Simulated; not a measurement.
# Ca3Hg (Pm-3m): convergence test of the plane-wave cutoff

Wanted for Ca3Hg (Pm-3m): a convergence test of the plane-wave cutoff.

Program: an electronic-structure code, driven from Python. Level of theory: DFT r2SCAN, plane waves, PAW. These are calculated values, not measurements.

## 1. The structure

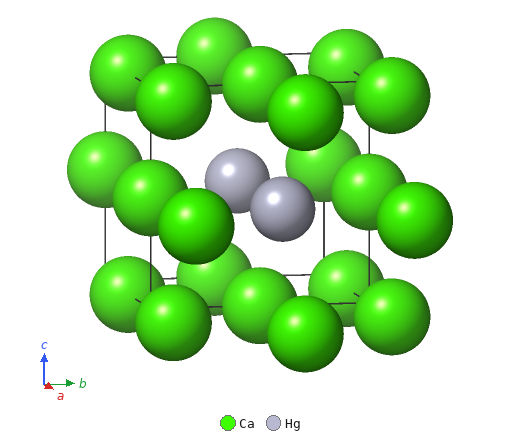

The structure that the script starts from, seen slightly off an axis (calcium green, mercury light grey). 2×1×1 cells are drawn. Atoms on cell faces are repeated.

The script holds or builds the structure itself.

## 2. The script

File ca3hg.py:

```python
import dft as az
import matplotlib.pyplot as plt

system = (
    az.Lattice.from_parameters(5.100185, 5.100185, 5.100185, alpha=90.0, beta=90.0, gamma=90.0)
    .atom("Ca", [0.5, 0.0, 0.0])
    .atom("Ca", [0.0, 0.0, 0.5])
    .atom("Ca", [0.0, 0.5, 0.0])
    .atom("Hg", [0.5, 0.5, 0.5])
)

base = (
    system.calculation()
    .occupations(az.OccupationsMethod.FERMI_DIRAC, width=0.05)
    .functional("r2scan")
    .kpoints(5, 5, 5, center="gamma")
)

rows = []
for value in [250, 300, 350, 400, 450, 500]:
    data = base.basis(value).run(threads=1).report
    rows.append((value, data["free_energy_ev"] / len(data["lattice"]["sites"]), data["n_iterations"], data["n_pw"]))

print(" cutoff (eV)   F/atom (eV)    iterations   plane waves")
for row in rows:
    print(f"{str(row[0]):>12s}  {row[1]:12.5f}  {row[2]:12d}  {row[3]:12d}")

for row in rows[:-1]:
    shift = 1000 * (row[1] - rows[-1][1])
    print(f"{row[0]}: {shift:+.2f} meV/atom" + ("  (within 5 meV)" if abs(shift) < 5 else ""))
plt.figure(figsize=(4.5, 3))
plt.plot([str(row[0]) for row in rows], [1000 * (row[1] - rows[-1][1]) for row in rows], "o-")
plt.xlabel("cutoff (eV)")
plt.ylabel("F - F(last) (meV/atom)")
plt.tight_layout()
plt.savefig("ecut.png", dpi=100)
```

## 3. The calls as engine input

The package turns the script's settings into the engine's input (first run):

```yaml
crystal:
  lattice:
    a: 5.100185
    b: 5.100185
    c: 5.100185
    alpha: 90.0
    beta: 90.0
    gamma: 90.0
  atoms:
    - { symbol: Ca, position: [0.5, 0.0, 0.0] }
    - { symbol: Ca, position: [0.0, 0.0, 0.5] }
    - { symbol: Ca, position: [0.0, 0.5, 0.0] }
    - { symbol: Hg, position: [0.5, 0.5, 0.5] }
basis:
  ecutwfc: 250.0
kpoints:
  mp_grid:
    grid: [5, 5, 5]
    shift: [0.0, 0.0, 0.0]
hamiltonian:
  xc: r2scan
scf:
  occupations:
    method: fermi_dirac
    width: 0.05
```

## 4. The run

Started as:

```
> python ca3hg.py
```

What it wrote:

```text
DeckWarning: basis.ecutwfc = 250 eV is below the records' recommended 500 eV, and the density's cutoff is lower with it unless basis.ecutrho_ratio is high enough to keep the records' density cutoff: compare with a run at a higher cutoff
DeckWarning: basis.ecutwfc = 300 eV is below the records' recommended 500 eV, and the density's cutoff is lower with it unless basis.ecutrho_ratio is high enough to keep the records' density cutoff: compare with a run at a higher cutoff
DeckWarning: basis.ecutwfc = 350 eV is below the records' recommended 500 eV, and the density's cutoff is lower with it unless basis.ecutrho_ratio is high enough to keep the records' density cutoff: compare with a run at a higher cutoff
DeckWarning: basis.ecutwfc = 400 eV is below the records' recommended 500 eV, and the density's cutoff is lower with it unless basis.ecutrho_ratio is high enough to keep the records' density cutoff: compare with a run at a higher cutoff
DeckWarning: basis.ecutwfc = 450 eV is below the records' recommended 500 eV, and the density's cutoff is lower with it unless basis.ecutrho_ratio is high enough to keep the records' density cutoff: compare with a run at a higher cutoff
 cutoff (eV)   F/atom (eV)    iterations   plane waves
         250   -4822.89605             7          1213
         300   -4823.36345             8          1551
         350   -4823.40772             8          1935
         400   -4823.41109             8          2469
         450   -4823.41281             8          2897
         500   -4823.41395             8          3407
250: +517.90 meV/atom
300: +50.50 meV/atom
350: +6.23 meV/atom
400: +2.86 meV/atom  (within 5 meV)
450: +1.14 meV/atom  (within 5 meV)
```

(Warnings from the package without file and line.)

Wall time 19 s (1 thread of Arm Neoverse V2, shared host); peak memory 0.66 GiB.

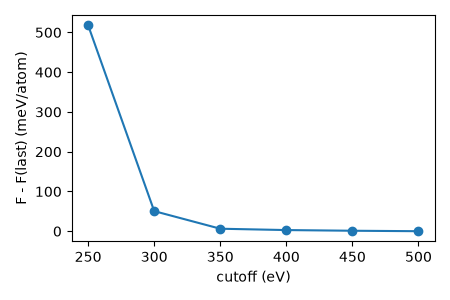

ecut.png, as the script drew it.

## 5. What changed from run to run

The engine's inputs for some of the other runs:

Run 2, against run 1:

```diff
@@ -15 +15 @@
-  ecutwfc: 250.0
+  ecutwfc: 300.0
```

Run 3, against run 1:

```diff
@@ -15 +15 @@
-  ecutwfc: 250.0
+  ecutwfc: 350.0
```

Run 6, against run 1:

```diff
@@ -15 +15 @@
-  ecutwfc: 250.0
+  ecutwfc: 500.0
```

## 6. The engine's runs

From the records of these 6 runs:

```tsv
run	cutoff (eV)	energy from run 6 (meV/atom)	SCF cycles	CPU time (s)
1	250	517.90	7	1.7
2	300	50.50	8	2
3	350	6.23	8	2.4
4	400	2.86	8	3.3
5	450	1.14	8	3.5
6	500	0.00	8	4.4
```

Energies are free energies F = E - TS of the smeared occupations. 

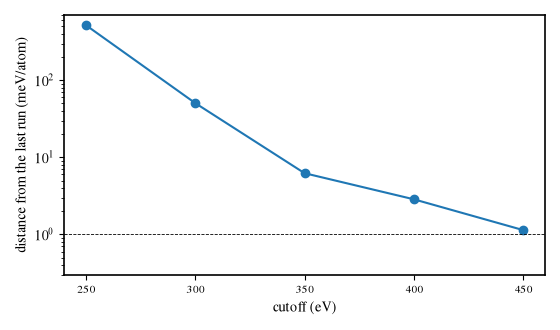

How far each run lies from the last one; the dashed line marks 1 meV/atom.

## 7. Summary of results

```
                              quantity           value
                         runs compared               6
       last run but one, from the last  +1.14 meV/atom
within 5 meV/atom of the last run from             400
```

Runs 1, 2, 3, 4, 5: each has a cutoff under the recommended one, so what rests on them isn't a property of the system. From 400 eV on it stays within 5 meV an atom of the value at 500 eV; the first row (250 eV) is off by 517.9 meV and the last but one by 1.14 meV. The energy falls steadily, as expected when plane waves are added. Reading the output:
- For a metal this k-point mesh is coarse: on a finer one energies can move by several to tens of meV an atom and pressures by half a GPa or more, differences at one mesh by less.
- Spin-orbit coupling, which matters for elements this heavy, is left out.
- The structure comes from a database of computed cells and needn't be a stable or known phase.
- Shifts are counted from the last row, which is itself no proven limit.
